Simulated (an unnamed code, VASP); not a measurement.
**SnS: VASP beside the unnamed code**

Wanted: the spread between two codes on one cell, functional and k mesh.

Program: the unnamed code. Level of theory: plane waves, with VASP 6.6.1 beside it; single point at PBEsol. Results are calculated unless marked as measured.

**1. The structure**

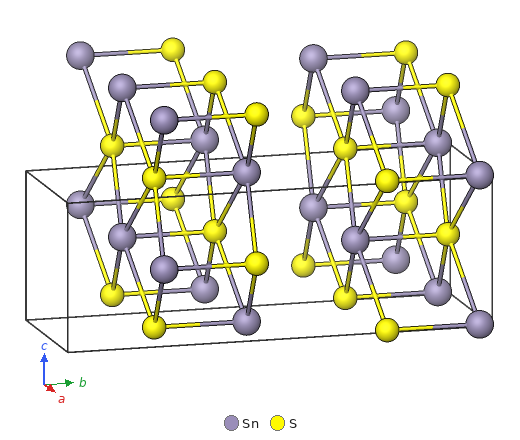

Start, viewed slightly off an axis; tin purple, sulfur yellow. 2×1×2 cells are drawn. This picture shows the conventional cell, with its axes. Some periodic images of atoms are drawn too.

**2. VASP: single point, PBEsol**

With cell and atoms fixed, the geometry can't cause a difference; cores, projectors, grids and the points listed under the comparison can.

Lines of VASP's logs that name or quote its potential files are left out.

Input file INCAR:

```
SYSTEM = SnS
PREC = Accurate
ENCUT = 400
EDIFF = 1E-05
NELM = 100
ISMEAR = 0
SIGMA = 0.05
LREAL = .FALSE.
ALGO = Normal
GGA = PS
NBANDS = 26
LORBIT = 11
LWAVE = .FALSE.
LCHARG = .FALSE.
KPAR = 4
```

Input file POSCAR:

```
SnS
1.0
    2.0452198587     -5.8981204543      0.0000000000
    2.0452198587      5.8981204543      0.0000000000
    0.0000000000      0.0000000000      4.0903232600
Sn S
2 2
Direct
    0.1282178400      0.8717821600      0.7500000000
    0.8717821600      0.1282178400      0.2500000000
    0.3461255000      0.6538745000      0.7500000000
    0.6538745000      0.3461255000      0.2500000000
```

Input file KPOINTS:

```
Automatic mesh
0
Gamma
6 6 6
0 0 0
```

PAW data sets: Sn_d and S (PBE family, release 64).

On the command line:

```sh
mpirun -np 4 vasp_std
```

Numbers of over 12 decimals in the logs are rounded to 6 here.

Log:

```text
[banner, memory and clock lines left out]
running    4 mpi-ranks, on    1 nodes
 distrk:  each k-point on    1 cores,    4 groups
 distr:  one band on    1 cores,    1 groups

 POSCAR found type information on POSCAR SnS
 POSCAR found :  2 types and       4 ions
|                                                                             |
|               ----> ADVICE to this user running VASP <----                  |
|                                                                             |
|     You enforced a specific xc type in the INCAR file but a different       |
|     [... a line on the potential file left out ...]
|     I HOPE YOU KNOW WHAT YOU ARE DOING!                                     |
|                                                                             |

 LDA part: xc-table for (Slater+PW92), standard interpolation
 POSCAR, INCAR and KPOINTS ok, starting setup
 FFT: planning ... GRIDC
 FFT: planning ... GRID_SOFT
 FFT: planning ... GRID
 WAVECAR not read
 entering main loop
       N       E                     dE             d eps       ncg     rms          rms(c)
DAV:   1     0.327866067846E+03    0.32787E+03   -0.17349E+04  2738   0.174E+03
DAV:   2     0.248420092308E+02   -0.30302E+03   -0.29702E+03  2808   0.426E+02
DAV:   3    -0.177354688873E+02   -0.42577E+02   -0.41486E+02  3328   0.152E+02
DAV:   4    -0.196549773543E+02   -0.19195E+01   -0.19120E+01  3204   0.342E+01
DAV:   5    -0.197090717477E+02   -0.54094E-01   -0.54059E-01  3596   0.594E+00    0.761E+00
DAV:   6    -0.191165285511E+02    0.59254E+00   -0.16123E+00  3628   0.780E+00    0.501E+00
DAV:   7    -0.191108552168E+02    0.56733E-02   -0.33010E-01  3440   0.278E+00    0.224E+00
DAV:   8    -0.191075194594E+02    0.33358E-02   -0.39231E-02  3774   0.140E+00    0.233E-01
DAV:   9    -0.191068364540E+02    0.68301E-03   -0.64630E-03  3518   0.520E-01    0.955E-02
DAV:  10    -0.191068957125E+02   -0.59258E-04   -0.55337E-04  3020   0.147E-01    0.522E-02
DAV:  11    -0.191069131614E+02   -0.17449E-04   -0.79025E-05  3308   0.597E-02    0.193E-02
DAV:  12    -0.191069114418E+02    0.17196E-05   -0.10884E-05  1568   0.243E-02
   1 F= -.19106911E+02 E0= -.19106911E+02  d E =-.687012E-08
```

From OUTCAR (step 2):

```text
ion  position               nearest neighbor table
   1  0.128  0.872  0.750-   3 2.57   4 2.91   4 2.91   4 2.91   4 2.91   2 3.65   2 3.65
   2  0.872  0.128  0.250-   4 2.57   3 2.91   3 2.91   3 2.91   3 2.91   1 3.65   1 3.65
   3  0.346  0.654  0.750-   1 2.57   2 2.91   2 2.91   2 2.91   2 2.91
   4  0.654  0.346  0.250-   2 2.57   1 2.91   1 2.91   1 2.91   1 2.91

  LATTYP: Found a base centered orthorhombic cell.
 ALAT       =     4.0904397174
 B/A-ratio  =     2.8838564369
 C/A-ratio  =     0.9999715294

 Subroutine GETGRP returns: Found  8 space group operations
 (whereof  4 operations were pure point group operations)

The static configuration has the point symmetry C_2h.
 The point group associated with its full space group is D_2h.

 Found     52 irreducible k-points:

   k-points           NKPTS =     52   k-points in BZ     NKDIM =     52   number of bands    NBANDS=     26

   dimension x,y,z NGX =    42 NGY =   42 NGZ =   28
   dimension x,y,z NGXF=    84 NGYF=   84 NGZF=   56

   ENCUT  =  400.0 eV  29.40 Ry    5.42 a.u.  10.18 10.18  6.67*2*pi/ulx,y,z

   NELECT =      40.0000    total number of electrons

 k-points in reciprocal lattice and weights: Automatic mesh
   0.00000000  0.00000000  0.00000000       0.005
   0.16666667  0.00000000  0.00000000       0.019
   0.33333333 -0.00000000  0.00000000       0.019
   0.50000000  0.00000000  0.00000000       0.009
   0.16666667  0.16666667  0.00000000       0.009
   0.33333333  0.16666667  0.00000000       0.019
   0.50000000  0.16666667  0.00000000       0.019
  -0.33333333  0.16666667  0.00000000       0.019
  -0.16666667  0.16666667  0.00000000       0.009
[...]
-0.33333333  0.33333333  0.50000000       0.009
   0.50000000  0.50000000  0.50000000       0.005

 average (electrostatic) potential at core
       1-100.7092       2-100.7092       3 -85.4367       4 -85.4367

 E-fermi :   6.0988

 k-point     1 :       0.0000    0.0000    0.0000
  band No.  band energies     occupation
    ...
     16       2.2203      2.00000
     17       2.4614      2.00000
     18       3.5603      2.00000
     19       3.9225      2.00000
     20       5.3957      2.00000
     21       9.4202      0.00000
     22       9.9949      0.00000
     23      10.1256      0.00000
     24      10.8771      0.00000
     25      10.9685      0.00000
    ...

 k-point     2 :       0.1667    0.0000    0.0000
  band No.  band energies     occupation
    ...
     16       2.4508      2.00000
     17       2.8686      2.00000
     18       4.0237      2.00000
     19       4.3959      2.00000
     20       5.3230      2.00000
     21       8.3418      0.00000
     22       9.6737      0.00000
     23       9.8440      0.00000
     24      10.3166      0.00000
     25      10.3795      0.00000
    ...

 k-point     3 :       0.3333   -0.0000    0.0000
  band No.  band energies     occupation
    ...
     16       3.0802      2.00000
     17       3.4737      2.00000
     18       4.1646      2.00000
     19       5.0339      2.00000
     20       5.4718      2.00000
     21       7.1466      0.00000
     22       8.1614      0.00000
     23       8.6417      0.00000
     24       9.1252      0.00000
     25       9.6527      0.00000
    ...

  Total       -1.2271999     -0.7815915     -1.2187117      0.0000000     -0.0000000      0.0000000
  in kB      -19.9243707    -12.6896352    -19.7865606      0.0000000     -0.0000000      0.0000000
  external PRESSURE =     -17.4668555 kB  Pullay stress =       0.0000000 kB

  energy-cutoff  :      400.00
  volume of cell :       98.68
      direct lattice vectors                 reciprocal lattice vectors
     2.045219859 -5.898120454  0.000000000     0.244472494 -0.084772769  0.000000000
     2.045219859  5.898120454  0.000000000     0.244472494  0.084772769  0.000000000
     0.000000000  0.000000000  4.090323260     0.000000000  0.000000000  0.244479455

 POSITION                                       TOTAL-FORCE (eV/Angst)
 -----------------------------------------------------------------------------------
      2.04522      4.38563      3.06774         0.000000      0.059268      0.000000
      2.04522     -4.38563      1.02258         0.000000     -0.059268      0.000000
      2.04522      1.81514      3.06774         0.000000     -0.103366      0.000000
      2.04522     -1.81514      1.02258         0.000000      0.103366     -0.000000
 -----------------------------------------------------------------------------------
    total drift:                                0.000000     -0.000000      0.000000

  FREE ENERGIE OF THE ION-ELECTRON SYSTEM (eV)
  ---------------------------------------------------
  free  energy   TOTEN  =       -19.1069114418 eV

  energy  without entropy=      -19.1069114350  energy(sigma->0) =      -19.10691144

 total charge
# of ion       s       p       d       tot
------------------------------------------
    1        1.351   0.706  10.006  12.064
    2        1.351   0.706  10.006  12.064
    3        1.349   2.311   0.000   3.660
    4        1.349   2.311   0.000   3.660
--------------------------------------------------
tot          5.400   6.033  20.012  31.446

[... 3 further parts left out ...]
```

The run ends at a pressure of -1.75 GPa, with forces up to 0.10 eV/Å.

**3. The unnamed code: single point, PBEsol**

The unnamed code runs on its default PAW (the set named soft_2) files.

The same cell, functional, mesh and smearing now go to the unnamed code, which takes its cutoff from its data sets.

Input file input.yaml:

```yaml
crystal:
  lattice:
    - [2.0452198587, -5.8981204543, 0.0]
    - [2.0452198587, 5.8981204543, 0.0]
    - [0.0, 0.0, 4.09032326]
  atoms:
    - { symbol: Sn, position: [0.12821784, 0.87178216, 0.75] }
    - { symbol: Sn, position: [0.87178216, 0.12821784, 0.25] }
    - { symbol: S, position: [0.3461255, 0.6538745, 0.75] }
    - { symbol: S, position: [0.6538745, 0.3461255, 0.25] }
hamiltonian:
  xc: pbesol
  pseudopotentials: { kind: paw }
kpoints:
  mp_grid: { grid: [6, 6, 6] }
scf:
  occupations: { method: gaussian, width: 0.05 }
  n_extra_bands: 5
output:
  forces: true
  stress: true
  eigenvalues: true
  write_density: true
  write_potential: true
  elf: true
  volumetric_format: npy
```

On the command line:

```sh
dft run input.yaml --threads 2 --pin off --max-ram 4608MiB --backend cpu --events-out ev --progress --plain --runs-dir out
```

Log:

```text
scf.n_extra_bands = 5 over 20 filled bands (N_el = 40.0): the run solves 25 bands
Engine: dft, x86_64-unknown-linux-gnu
Pseudopotentials: kind: paw
Pseudopotential: Sn, paw, valence charge 14, recommended cutoff 420 eV (normal), Sn.paw
Pseudopotential: S, paw, valence charge 6, recommended cutoff 420 eV (normal), S.paw
Functional definition: PBEsol
  exchange = pbesol_x
  correlation = pbesol_c
Crystal: 4 atoms, lattice volume = 98.683 Å³
Basis set: ecut = 420 eV, 1921 PW (Γ), exchange–correlation on 90×90×60 points (8 copies of the dense FFT grid, shifted against one another)
Bands: 25, of which v1, the nominal top of the filled ones, is band 20 counted from 1 (19 counted from 0)
Symmetry: 8 space group operations
Space group: Cmcm (ITA 63), of the structure as read, at distance tolerance 4.6e-5 Å
k-points: 52 of 216
Non-local potential: Sn, projectors of the file, l = 0: 2, l = 1: 2, l = 2: 2, l = 3: 2
Non-local potential: S, projectors of the file, l = 0: 2, l = 1: 2, l = 2: 2
PAW form: soft (Blöchl's): semilocal exchange-correlation on the pseudo side does not see the compensation charge
PAW frozen core: Sn, regenerated for the run's functional, and the local potential with it (the file was generated under x = pbe(κ = 0.804, μ = 0.219515), c = pbe(β = 0.066725))
PAW frozen core: S, regenerated for the run's functional, and the local potential with it (the file was generated under x = pbe(κ = 0.804, μ = 0.219515), c = pbe(β = 0.066725))
PAW one-centre angular grid: Sn, 590 points (default); XC on 64 Gauss nodes
PAW one-centre angular grid: S, 110 points (default); XC on 64 Gauss nodes
Initial density: superposition of atomic densities (neutral atoms: chi_scale 0, normalization atom), corrected by the library's trained network
Initial wavefunctions: pseudopotential atomic-orbital guess
Functional: x = pbesol(κ = 0.804, μ = 0.123457), c = pbesol(β = 0.046)
SCF iter   1: F=—  HF=-13671.218975 eV  |F-HF|=—  |Δ(HF+E_count)|=         —  Δρ=5.12e-3  dr2=4.73e-2  ethr=1.77e-3  ⟨swp⟩=6.8  Hψ=6409  notcnv=0
preconditioner: auto → Resta (q_TF=auto, 2.347 Å⁻¹)  ε∞=3.1  [insulator: Δε(μ)=0.289 eV  Ē_g=16.430 eV  σ=0.050 eV  W_gap=1.00  n_scr=26 (ndim 8)  ℏωp=23.6 eV  f_vac=0.000  D(μ)=0.00/eV (n_scr^D=0)  ε∞_Penn≈3.1]
SCF iter   2: F=—  HF=-13671.204600 eV  |F-HF|=—  |Δ(HF+E_count)|=   1.44e-2  Δρ=1.51e-3  dr2=2.32e-3  ethr=1.18e-4  ⟨swp⟩=2.1  Hψ=2149  notcnv=0  defer=51
SCF iter   3: F=—  HF=-13671.204036 eV  |F-HF|=—  |Δ(HF+E_count)|=   5.64e-4  Δρ=5.53e-4  dr2=2.70e-4  ethr=5.81e-6  ⟨swp⟩=2.6  Hψ=2162  notcnv=0  defer=51
SCF iter   4: F=—  HF=-13671.204057 eV  |F-HF|=—  |Δ(HF+E_count)|=   2.12e-5  Δρ=1.83e-4  dr2=3.12e-5  ethr=6.75e-7  ⟨swp⟩=1.6  Hψ=1554  notcnv=0  defer=51
SCF iter   5: F=—  HF=-13671.204051 eV  |F-HF|=—  |Δ(HF+E_count)|=   5.53e-6  Δρ=2.46e-5  dr2=5.53e-7  ethr=7.81e-8  ⟨swp⟩=2.4  Hψ=2028  notcnv=0  defer=51
SCF iter   6: F=-13671.204052 eV  HF=-13671.204052 eV  |F-HF|=4.00e-10  |Δ(HF+E_count)|=   4.10e-7  Δρ=4.35e-6  dr2=1.98e-8  ethr=2.50e-10  ⟨swp⟩=13.8  Hψ=10245  notcnv=0
SCF 1 converged in 6 iterations: F = -13671.204052 eV  dr2 = 1.98e-8
  greatest PAW one-centre occupation: 0.993 electrons in one spin orbital (limit 2), on the Sn atom at site 1 (counted from 0), in its partial waves of l = 2
SCF converged after 6 iterations
Free energy (F): -13671.204052 eV
Harris-Foulkes:  -13671.204052 eV  (|F-HF|=4.00e-10)
Internal energy: -13671.204052 eV  (E = F + TS)
E sigma→0 (E₀):  -13671.204052 eV
Fermi energy:    8.126186 eV
--- Per-component energies (eV) ---
  E_band       = -214.969911
  E_kinetic    = 582.915295
  E_local      = -2206.649723  (includes V_loc(G=0)·N_el)
  E_nonlocal   = -4.428637
  E_hartree    = 1245.768046
  E_xc         = -951.373685
  E_vxc        = -368.704466  (∫ρ·V_xc dr)
  E_paw        = -9292.613963  (= ΣΔE_a)
  E_vpaw       = -709.638236  (= ΣTr[D̂ρ^β])
  E_aug_tail   = 0.000002  (compensation charges beyond the density's cutoff)
  E_ewald      = -3045.514965
  E_core_change = 0.693578  (= ΣΔE_core)
  E_smearing   = -0.000000  (= −TS)
  E_closure    = -0.000000  (closes the sum)
  Σ components = -13671.204052   (vs F -13671.204052, Δ=0.00e0)
--- Forces (eV/Å), atoms counted from 1 ---
  atom   1  Sn     0.00000000     0.05547433     0.00000000
  atom   2  Sn     0.00000000    -0.05547433     0.00000000
  atom   3  S      0.00000000    -0.10031606     0.00000000
  atom   4  S      0.00000000     0.10031606     0.00000000
  max |Σ_I F_I| component: 0.00e0 eV/Å
--- Stress (GPa, compression-positive) ---
       -2.050379       0.000000       0.000000
        0.000000      -1.261000       0.000000
        0.000000       0.000000      -2.022336
  P = ⅓ Tr σ = -1.7779 GPa (-17.779 kbar)
--- Band table (eV; the first three rows and the last of 52) ---
  k-point 0: bands = [... 16 lower, 4.4931, 5.5900, 5.9526, 7.4215, 11.4368, 12.0189, 12.1463, 12.8970, ... 1 higher]
  k-point 1: bands = [... 16 lower, 4.6997, 5.7453, 6.4052, 7.2178, 11.2035, 11.2267, 11.5382, 12.5031, ... 1 higher]
  k-point 2: bands = [... 16 lower, 5.2587, 6.0378, 6.9934, 7.2140, 9.7825, 10.0381, 10.0482, 11.0357, ... 1 higher]
  k-point 51: bands = [... 16 lower, 5.8414, 5.8414, 6.9194, 6.9194, 9.8048, 9.8048, 10.3224, 10.3224, ... 1 higher]
```

Run time: 3.6 s. Hardware: 2 threads of AMD EPYC 7B13 (Zen 3), shared host; peak memory 0.5 GiB; 6.9 s of CPU time.

Reading the cycles: dr2 is the Hartree energy of the density residual (eV), the measure of convergence; HF is the Harris–Foulkes estimate of the energy, which meets the free energy F at convergence.

The run ends at a pressure of -1.78 GPa, with forces up to 0.10 eV/Å.

**4. Side by side**

Known differences besides the PAW data sets themselves: the cutoff is 420 eV in the unnamed code and 400 eV in VASP; the unnamed code makes its cores anew for this functional, VASP keeps those of its PBE data sets; VASP leaves aspherical gradient terms in its spheres out (LASPH is not set), the unnamed code keeps them. Total energies have different zeros and are not compared.

Both answers:

```tsv
quantity	unnamed code	VASP	difference
pressure (GPa)	-1.78	-1.75	-0.03
gap on the k mesh (eV)	0.342	0.330	+0.012
```

Forces (eV/Å; atoms numbered as in POSCAR):

```tsv
atom	unnamed code x, y, z	VASP x, y, z
Sn1	0.000, 0.055, 0.000	0.000, 0.059, 0.000
Sn2	0.000, -0.055, 0.000	0.000, -0.059, 0.000
S3	0.000, -0.100, 0.000	0.000, -0.103, 0.000
S4	0.000, 0.100, 0.000	0.000, 0.103, 0.000
```

The forces differ by 2.0 meV/Å r.m.s., which is 4.1 % of the r.m.s. force of 0.05 eV/Å (both taken over all components). The unnamed code's pressure holds a Pulay correction of 0.03 GPa; VASP's holds none.

**5. Further runs**

An all-electron run, which needs no data sets, serves as referee.

```tsv
run	r.m.s. force difference (meV/Å)
as above	2.0
The unnamed code's all-electron LAPW method	3.1
```

The further unnamed-code run took 22 s on 2 threads of AMD EPYC 7B13 (Zen 3), shared host.

**6. Summary of results**

```yaml
r_m_s_force_difference_single_point_pbesol: 2.0 meV/Å
```

**Reading.** The r.m.s. force difference is 2.0 meV/Å (single point, PBEsol), within the 12 meV/Å picked in this series as the mark of a large difference. For single point, PBEsol: no further run halves the r.m.s. force difference; only the unnamed code's side was varied. The all-electron run, which needs no data set, lies 3.1 meV/Å from VASP, against 2.0 for the unnamed code's PAW result. Differences of this kind measure data sets and numerical settings, not the functional's error against experiment.

[Lines on the potential files, build, host, timing and source positions are cut from VASP's logs without a mark.]

[Logs are printed without paths, hosts, clocks, repeated set-up lines and the standing remarks that a program may print on its own settings, such as how far it seeks lower states.]

[Hosts, paths, dates, database ids (printed as entryN), source tags and the programs' standing remarks are cut or masked in the printed files.]
